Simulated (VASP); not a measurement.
# Bands of SnSe along high-symmetry lines, by element

SnSe (space group Pnma, No. 62), with a = 11.507 Å, b = 4.070 Å and c = 4.637 Å. An r²SCAN calculation by VASP (2 × 6 × 5 k-points). The size of the dots shows how much of each state lies on each element, as shares of the weight projected on atoms.

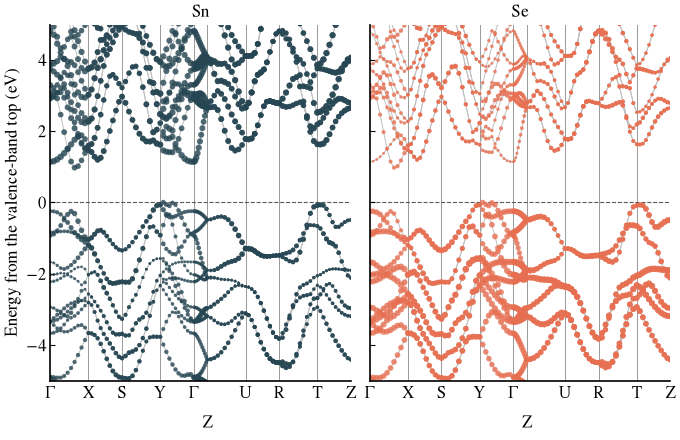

At the valence-band top, between Y and Γ (about 9 % of the way from Y), 52 % of the weight lies on Se and 48 % on Sn. At the conduction-band bottom, between X and Γ (about 36 % of the way from X), 66 % of the weight lies on Sn and 34 % on Se. Along this path the valence-band top lies between Y and Γ (about 9 % of the way from Y) and the conduction-band bottom between X and Γ (about 36 % of the way from X). That makes an indirect gap of 0.97 eV. Vertical transitions start at 1.29 eV, between X and Γ (about 36 % of the way from X). The run leaves out spin–orbit coupling, which for Sn splits and shifts bands noticeably.

The run (VASP, SCF and bands, r2SCAN, SnSe, 8 atoms, k-mesh 2×6×5, cutoff 400 eV) took 2.9 min on 8 MPI ranks of Intel Xeon 6975P-C (Granite Rapids), shared host.
